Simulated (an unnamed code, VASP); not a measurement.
# InSb in two plane-wave programs

One calculation is typed for both programs; each brings its own data sets and cutoff. How far apart do they land?

Calculated with the unnamed code; plane waves, with VASP 6.6.1 beside it; single point at LDA and band structure at LDA.

## (1) The structure

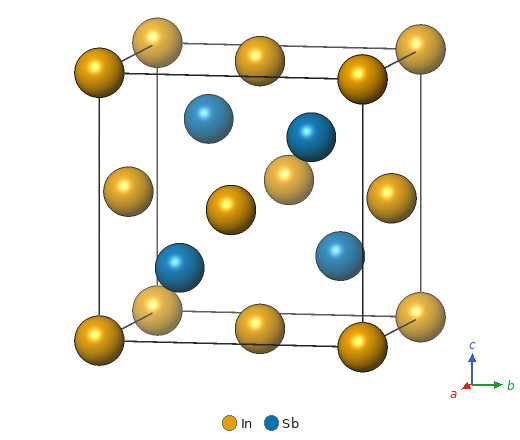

Start, viewed slightly off an axis; indium orange, antimony blue. This picture shows the conventional cell, with its axes. Some periodic images of atoms are drawn too.

## (2) the unnamed code: single point, LDA

The unnamed code runs on its default PAW (the set named soft_2) files.

A single point gives forces, pressure and levels at one fixed geometry, so differences don't come from the geometry; what else differs is listed under the comparison.

input.yaml

```yaml
crystal:
  lattice:
    - [0.0, 3.2391, 3.2391]
    - [3.2391, 0.0, 3.2391]
    - [3.2391, 3.2391, 0.0]
  atoms:
    - { symbol: In, position: [0.0, 0.0, 0.0] }
    - { symbol: Sb, position: [0.25, 0.25, 0.25] }
hamiltonian:
  xc: lda
  pseudopotentials: { kind: paw }
kpoints:
  mp_grid: { grid: [6, 6, 6] }
scf:
  occupations: { method: fermi_dirac, width: 0.05 }
  n_extra_bands: 4
output:
  forces: true
  stress: true
  eigenvalues: true
```

Command:

```
$ dft run input.yaml --threads 2 --pin off --max-ram 4608MiB --backend cpu --events-out ev --progress --plain --runs-dir out
```

Numbers of over 12 decimals in the logs are rounded to 6 here.

The log of the run:

```text
scf.n_extra_bands = 4 over 14 filled bands (N_el = 28.0): the run solves 18 bands
Engine: dft, aarch64-unknown-linux-gnu
Pseudopotentials: kind: paw
Pseudopotential: In, paw, valence charge 13, recommended cutoff 420 eV (normal), In.paw
Pseudopotential: Sb, paw, valence charge 15, recommended cutoff 420 eV (normal), Sb.paw
Functional definition: SPW92
  exchange = slater_x
  correlation = pw_c
Crystal: 2 atoms, lattice volume = 67.968 Å³
Basis set: ecut = 420 eV, 1363 PW (Γ)
Bands: 18, of which v1, the nominal top of the filled ones, is band 14 counted from 1 (13 counted from 0)
Symmetry: 24 space group operations
Space group: F-43m (ITA 216), of the structure as read, at distance tolerance 4.1e-5 Å
k-points: 16 of 216 (time reversal used)
Non-local potential: In, projectors of the file, l = 0: 2, l = 1: 2, l = 2: 2, l = 3: 2
Non-local potential: Sb, projectors of the file, l = 0: 2, l = 1: 2, l = 2: 2, l = 3: 2
PAW form: soft (Blöchl's): semilocal exchange-correlation on the pseudo side does not see the compensation charge
PAW frozen core: In, regenerated for the run's functional, and the local potential with it (the file was generated under x = pbe(κ = 0.804, μ = 0.219515), c = pbe(β = 0.066725))
PAW frozen core: Sb, regenerated for the run's functional, and the local potential with it (the file was generated under x = pbe(κ = 0.804, μ = 0.219515), c = pbe(β = 0.066725))
PAW one-centre angular grid: In, 590 points (default); XC on 64 Gauss nodes
PAW one-centre angular grid: Sb, 590 points (default); XC on 64 Gauss nodes
Initial density: superposition of atomic densities (neutral atoms: chi_scale 0, normalization atom), corrected by the library's trained network
Initial wavefunctions: pseudopotential atomic-orbital guess
Functional: x = slater, c = lda
SCF iter   1: F=—  HF=-11793.140920 eV  |F-HF|=—  |Δ(HF+E_count)|=         —  Δρ=6.83e-3  dr2=1.94e-2  ethr=1.77e-3  ⟨swp⟩=6.0  Hψ=1581  notcnv=0
preconditioner: auto → none  [insulator: Δε(μ)=0.370 eV  Ē_g=13.904 eV  σ=0.050 eV  W_gap=0.67  n_scr=14 (ndim 8)  ℏωp=19.1 eV  f_vac=0.112  D(μ)=0.13/eV (n_scr^D=0)  ε∞_Penn≈2.9]
SCF iter   2: F=—  HF=-11793.133428 eV  |F-HF|=—  |Δ(HF+E_count)|=   7.49e-3  Δρ=2.16e-3  dr2=1.27e-3  ethr=6.92e-5  ⟨swp⟩=2.8  Hψ=686  notcnv=0
SCF iter   3: F=—  HF=-11793.133415 eV  |F-HF|=—  |Δ(HF+E_count)|=   1.27e-5  Δρ=6.62e-4  dr2=1.40e-4  ethr=4.52e-6  ⟨swp⟩=1.7  Hψ=362  notcnv=0
SCF iter   4: F=—  HF=-11793.133429 eV  |F-HF|=—  |Δ(HF+E_count)|=   1.43e-5  Δρ=1.35e-4  dr2=1.69e-5  ethr=4.98e-7  ⟨swp⟩=3.0  Hψ=455  notcnv=0
SCF iter   5: F=—  HF=-11793.133425 eV  |F-HF|=—  |Δ(HF+E_count)|=   4.24e-6  Δρ=1.52e-5  dr2=1.83e-7  ethr=6.04e-8  ⟨swp⟩=2.0  Hψ=433  notcnv=0
SCF iter   6: F=-11793.133425 eV  HF=-11793.133425 eV  |F-HF|=9.40e-10  |Δ(HF+E_count)|=   5.46e-9  Δρ=2.05e-6  dr2=3.02e-9  ethr=3.57e-10  ⟨swp⟩=5.7  Hψ=1267  notcnv=0
SCF 1 converged in 6 iterations: F = -11793.133425 eV  dr2 = 3.02e-9
  greatest PAW one-centre occupation: 0.998 electrons in one spin orbital (limit 2), on the Sb atom at site 1 (counted from 0), in its partial waves of l = 2
SCF converged after 6 iterations
Free energy (F): -11793.133425 eV
Harris-Foulkes:  -11793.133425 eV  (|F-HF|=9.40e-10)
Internal energy: -11793.132492 eV  (E = F + TS)
E sigma→0 (E₀):  -11793.132959 eV
Entropy (-TS):   -0.000933 eV (-0.466 meV/atom)
Fermi energy:    7.109622 eV
--- Per-component energies (eV) ---
  E_band       = -268.333775
  E_kinetic    = 452.911807
  E_local      = -3209.356806  (includes V_loc(G=0)·N_el)
  E_nonlocal   = 737.118036
  E_hartree    = 1375.094049
  E_xc         = -351.274638
  E_vxc        = -198.311197  (∫ρ·V_xc dr)
  E_paw        = -8443.215739  (= ΣΔE_a)
  E_vpaw       = -800.885007  (= ΣTr[D̂ρ^β])
  E_aug_tail   = 0.000023  (compensation charges beyond the density's cutoff)
  E_ewald      = -2355.252583
  E_core_change = 0.843360  (= ΣΔE_core)
  E_smearing   = -0.000933  (= −TS)
  E_closure    = -0.000000  (closes the sum)
  Σ components = -11793.133425   (vs F -11793.133425, Δ=0.00e0)
--- Forces (eV/Å), atoms counted from 1 ---
  atom   1  In     0.00000000    -0.00000000     0.00000000
  atom   2  Sb    -0.00000000     0.00000000    -0.00000000
  max |Σ_I F_I| component: 1.11e-16 eV/Å
--- Stress (GPa, compression-positive) ---
       -0.527286      -0.000000      -0.000000
        0.000000      -0.527286       0.000000
       -0.000000       0.000000      -0.527286
  P = ⅓ Tr σ = -0.5273 GPa (-5.273 kbar)
--- Band table (eV; the first three rows and the last of 16) ---
  k-point 0: bands = [... 10 lower, -3.7270, 6.6489, 7.0745, 7.0745, 7.0745, 10.0016, 10.0016, 10.0016]
  k-point 1: bands = [... 10 lower, -3.4778, 4.5213, 6.7369, 6.7369, 7.9253, 10.4574, 10.4574, 10.7065]
  k-point 2: bands = [... 10 lower, -2.8340, 2.3882, 6.2544, 6.2544, 7.6345, 10.8653, 10.8653, 12.7517]
  k-point 15: bands = [... 10 lower, -1.7318, 1.1703, 4.3304, 4.4268, 9.6867, 9.7312, 12.6964, 12.9402]
```

Wall time 1.7 s (2 threads of Arm Neoverse N1, shared host); peak memory 0.32 GiB.

The run ends at a pressure of -0.53 GPa.

## (3) VASP: single point, LDA

The same cell, functional (in two slightly different forms), mesh and smearing now go to VASP, with its own data sets and cutoff.

Lines of VASP's logs that name or quote its potential files are left out.

INCAR

```
SYSTEM = InSb
PREC = Accurate
ENCUT = 400
EDIFF = 1E-06
NELM = 100
ISMEAR = -1
SIGMA = 0.05
LREAL = .FALSE.
ALGO = Normal
GGA = CA
NBANDS = 15
LORBIT = 11
LWAVE = .FALSE.
LCHARG = .FALSE.
KPAR = 2
ISIF = 2
```

POSCAR

```
InSb
1.0
    0.0000000000      3.2391000000      3.2391000000
    3.2391000000      0.0000000000      3.2391000000
    3.2391000000      3.2391000000      0.0000000000
In Sb
1 1
Direct
    0.0000000000      0.0000000000      0.0000000000
    0.2500000000      0.2500000000      0.2500000000
```

KPOINTS

```
Automatic mesh
0
Gamma
6 6 6
0 0 0
```

Potentials, in the order of the species: In_d and Sb (LDA family, release 64).

Command:

```
$ mpirun -np 2 vasp_std
```

The log of the run:

```text
[banner, memory and clock lines left out]
running    2 mpi-ranks, on    1 nodes
 distrk:  each k-point on    1 cores,    2 groups
 distr:  one band on    1 cores,    1 groups

 POSCAR found type information on POSCAR InSb
 POSCAR found :  2 types and       2 ions
 LDA part: xc-table for (Slater(with rela. corr.)+CA(PZ))
 , standard interpolation
 POSCAR, INCAR and KPOINTS ok, starting setup
 FFT: planning ... GRIDC
 FFT: planning ... GRID_SOFT
 FFT: planning ... GRID
 WAVECAR not read
 entering main loop
       N       E                     dE             d eps       ncg     rms          rms(c)
DAV:   1     0.107616750451E+03    0.10762E+03   -0.69220E+03   480   0.998E+02
DAV:   2    -0.149702282021E+01   -0.10911E+03   -0.10639E+03   536   0.266E+02
DAV:   3    -0.815881267296E+01   -0.66618E+01   -0.66402E+01   613   0.733E+01
DAV:   4    -0.834256374487E+01   -0.18375E+00   -0.18371E+00   602   0.146E+01
DAV:   5    -0.835312595123E+01   -0.10562E-01   -0.10562E-01   745   0.270E+00    0.433E+00
DAV:   6    -0.822468654892E+01    0.12844E+00   -0.16129E-01   724   0.652E+00    0.246E+00
DAV:   7    -0.819353040917E+01    0.31156E-01   -0.69318E-02   653   0.253E+00    0.539E-01
DAV:   8    -0.819181168948E+01    0.17187E-02   -0.70286E-03   653   0.103E+00    0.308E-01
DAV:   9    -0.819190137774E+01   -0.89688E-04   -0.62583E-04   578   0.214E-01    0.801E-02
DAV:  10    -0.819189203059E+01    0.93471E-05   -0.37297E-05   622   0.411E-02    0.332E-02
DAV:  11    -0.819189546999E+01   -0.34394E-05   -0.78074E-06   578   0.338E-02    0.215E-02
DAV:  12    -0.819189536871E+01    0.10128E-06   -0.43059E-07   429   0.442E-03
   1 F= -.81918954E+01 E0= -.81914311E+01  d E =-.928534E-03
```

From OUTCAR (step 3):

```text
ion  position               nearest neighbor table
   1  0.000  0.000  0.000-   2 2.81   2 2.81   2 2.81   2 2.81
   2  0.250  0.250  0.250-   1 2.81   1 2.81   1 2.81   1 2.81

  LATTYP: Found a face centered cubic cell.
 ALAT       =     6.4782000000

 Subroutine GETGRP returns: Found 24 space group operations
 (whereof 24 operations were pure point group operations)

The static configuration has the point symmetry T_d .

 Found     16 irreducible k-points:

   k-points           NKPTS =     16   k-points in BZ     NKDIM =     16   number of bands    NBANDS=     15

   dimension x,y,z NGX =    30 NGY =   30 NGZ =   30
   dimension x,y,z NGXF=    60 NGYF=   60 NGZF=   60

   ENCUT  =  400.0 eV  29.40 Ry    5.42 a.u.   7.47  7.47  7.47*2*pi/ulx,y,z

   NELECT =      18.0000    total number of electrons

 k-points in reciprocal lattice and weights: Automatic mesh
   0.00000000  0.00000000  0.00000000       0.005
   0.16666667  0.00000000  0.00000000       0.037
   0.33333333  0.00000000  0.00000000       0.037
   0.50000000  0.00000000  0.00000000       0.019
   0.16666667  0.16666667  0.00000000       0.028
   0.33333333  0.16666667  0.00000000       0.111
   0.50000000  0.16666667  0.00000000       0.111
  -0.33333333  0.16666667  0.00000000       0.111
  -0.16666667  0.16666667  0.00000000       0.056
[...]
-0.33333333  0.33333333  0.16666667       0.111
  -0.33333333  0.50000000  0.16666667       0.056

 average (electrostatic) potential at core
       1 -95.8135       2 -88.2685

 E-fermi :   4.9364

 k-point     1 :       0.0000    0.0000    0.0000
  band No.  band energies     occupation
    ...
      6      -5.8743      2.00000
      7       4.5340      1.99936
      8       4.9012      1.33835
      9       4.9012      1.33835
     10       4.9012      1.33835
     11       7.8052      0.00000
     12       7.8052      0.00000
     13       7.8052      0.00000
     14      10.4317      0.00000
     15      13.1584      0.00000

 k-point     2 :       0.1667    0.0000    0.0000
  band No.  band energies     occupation
    ...
      5      -9.5780      2.00000
      6      -5.6245      2.00000
      7       2.3678      2.00000
      8       4.5617      1.99889
      9       4.5617      1.99889
     10       5.7750      0.00000
     11       8.2602      0.00000
     12       8.2602      0.00000
     13       8.5266      0.00000
     14      11.5658      0.00000
    ...

 k-point     3 :       0.3333    0.0000    0.0000
  band No.  band energies     occupation
    ...
      5      -9.5772      2.00000
      6      -4.9778      2.00000
      7       0.2224      2.00000
      8       4.0773      2.00000
      9       4.0773      2.00000
     10       5.4808      0.00004
     11       8.6641      0.00000
     12       8.6641      0.00000
     13      10.5736      0.00000
     14      11.4713      0.00000
    ...

  Total       -0.1966218     -0.1966218     -0.1966218      0.0000000      0.0000000     -0.0000000
  in kB       -4.6348879     -4.6348879     -4.6348879      0.0000000      0.0000000     -0.0000000
  external PRESSURE =      -4.6348879 kB  Pullay stress =       0.0000000 kB

  energy-cutoff  :      400.00
  volume of cell :       67.97
      direct lattice vectors                 reciprocal lattice vectors
     0.000000000  3.239100000  3.239100000    -0.154363867  0.154363867  0.154363867
     3.239100000  0.000000000  3.239100000     0.154363867 -0.154363867  0.154363867
     3.239100000  3.239100000  0.000000000     0.154363867  0.154363867 -0.154363867

 POSITION                                       TOTAL-FORCE (eV/Angst)
 -----------------------------------------------------------------------------------
      0.00000      0.00000      0.00000         0.000000      0.000000      0.000000
      1.61955      1.61955      1.61955        -0.000000     -0.000000     -0.000000
 -----------------------------------------------------------------------------------
    total drift:                                0.000001      0.000001      0.000000

  FREE ENERGIE OF THE ION-ELECTRON SYSTEM (eV)
  ---------------------------------------------------
  free  energy   TOTEN  =        -8.1918953687 eV

  energy  without entropy=       -8.1909668349  energy(sigma->0) =       -8.19143110

 total charge
# of ion       s       p       d       tot
------------------------------------------
    1        0.885   0.726   9.862  11.472
    2        1.145   1.340   0.021   2.506
--------------------------------------------------
tot          2.030   2.066   9.883  13.979

[... 3 further parts left out ...]
```

The run ends at a pressure of -0.46 GPa.

## (4) Differences

Known differences besides the PAW data sets themselves: the two LDA forms differ slightly; the data sets hold 28 valence electrons in the unnamed code (default PAW (the set named soft_2) files) and 18 in VASP; the cutoff is 420 eV in the unnamed code and 400 eV in VASP; the unnamed code makes its cores anew for this functional, VASP keeps those of its LDA data sets. Total energies have different zeros and are not compared.

Both answers:

```
      quantity  unnamed  VASP  difference
pressure (GPa)   -0.53  -0.46       -0.06
```

The unnamed code's pressure holds a Pulay correction of 0.03 GPa; VASP's holds none.

## (5) Looking for the cause

An all-electron run, which needs no data sets, serves as referee.

```
                              run  difference in pressure (GPa)
                         as above                        -0.064
The unnamed code's all-electron LAPW method                        -0.050
```

The further unnamed-code run took 11 s on 2 threads of Arm Neoverse N1, shared host.

## (6) the unnamed code: band structure, LDA

Levels along a path test the potential and the projectors away from the mesh points.

The cell comes out of the VASP series on this material, whose earlier steps may have relaxed, scaled or displaced it; both programs get it as it stands.

input.yaml

```yaml
crystal:
  lattice:
    - [0.021099, 3.244282, 3.277684]
    - [3.177246, -0.029062, 3.327845]
    - [3.145083, 3.26228, 0.0031]
  atoms:
    - { symbol: In, position: [0.0, 0.0, 0.0] }
    - { symbol: Sb, position: [0.25, 0.25, 0.25] }
hamiltonian:
  xc: lda
  pseudopotentials: { kind: paw }
kpoints:
  mp_grid: { grid: [10, 10, 10] }
  band_path:
    path:
      - [0.0, 0.5, 0.0]
      - [0.0, 0.4, 0.0]
      - [0.0, 0.26667, 0.0]
      - [0.0, 0.13333, 0.0]
      - [0.0, 0.0, 0.0]
      - [-0.1, -0.1, -0.1]
      - [-0.2, -0.2, -0.2]
      - [-0.33333, -0.33333, -0.33333]
      - [-0.46667, -0.46667, -0.46667]
      - [-0.43333, 0.0, -0.43333]
      - [-0.3, 0.0, -0.3]
      - [-0.16667, 0.0, -0.16667]
      - [-0.06667, 0.0, -0.06667]
      - [-0.03333, 0.0, -0.03333]
      - [0.0, 0.0, 0.03333]
      - [0.0, 0.0, 0.16667]
      - [0.0, 0.0, 0.3]
      - [0.0, 0.0, 0.43333]
      - [0.0, 0.46667, 0.46667]
      - [0.0, 0.36667, 0.36667]
      - [0.0, 0.23333, 0.23333]
      - [0.0, 0.1, 0.1]
      - [0.0, 0.0, 0.0]
      - [-0.13333, -0.13333, 0.0]
      - [-0.26667, -0.26667, 0.0]
      - [-0.36667, -0.36667, 0.0]
      - [-0.5, -0.5, 0.0]
      - [-0.4, 0.0, 0.0]
      - [-0.26667, 0.0, 0.0]
      - [-0.13333, 0.0, 0.0]
      - [0.0, 0.0, 0.0]
    npoints: 1
scf:
  occupations: { method: fermi_dirac, width: 0.05 }
  n_extra_bands: 7
output:
  forces: true
  stress: true
  eigenvalues: true
  write_density: true
  write_potential: true
  elf: true
  volumetric_format: npy
```

Command:

```
$ dft run input.yaml --threads 2 --pin off --max-ram 4608MiB --backend cpu --events-out ev --progress --plain --runs-dir out
```

The log of the run:

```text
[...]
Crystal: 2 atoms, lattice volume = 67.968 Å³
Basis set: ecut = 420 eV, 1337 PW (Γ)
Bands: 21, of which v1, the nominal top of the filled ones, is band 14 counted from 1 (13 counted from 0)
Symmetry: 1 space group operations
[...]
k-points: 504 of 1000 (time reversal used)
[...]
k-point 0: bands = [... 10 lower, -3.7318, 6.6219, 6.9693, 7.0327, 7.1988, 9.8764, 10.0172, 10.1440, ... 3 higher]
  k-point 1: bands = [... 10 lower, -3.6399, 5.4709, 6.8533, 6.9832, 7.7719, 10.0211, 10.2641, 10.3212, ... 3 higher]
  k-point 2: bands = [... 10 lower, -3.3749, 4.0548, 6.5268, 6.7037, 7.8774, 10.4156, 10.6750, 11.1462, ... 3 higher]
  k-point 503: bands = [... 10 lower, -2.3677, 1.3881, 5.9318, 6.1808, 7.4398, 10.6953, 11.0742, 13.0523, ... 3 higher]
[key lines of the parts left out:]
SCF converged after 6 iterations
Free energy (F): -11793.144233 eV
Fermi energy:    7.174083 eV
P = ⅓ Tr σ = -0.5873 GPa (-5.873 kbar)
```

Run time: 82 s. Hardware: 2 threads; peak memory 0.9 GiB; 2.7 min of CPU time.

(Part 1 of 2 ends here.)

[Lines on the potential files, build, host, timing and source positions are cut from VASP's logs without a mark.]

[Logs are printed without paths, hosts, clocks, repeated set-up lines and the standing remarks that a program may print on its own settings, such as how far it seeks lower states.]

[Hosts, paths, dates, database ids (printed as entryN), source tags and the programs' standing remarks are cut or masked in the printed files.]
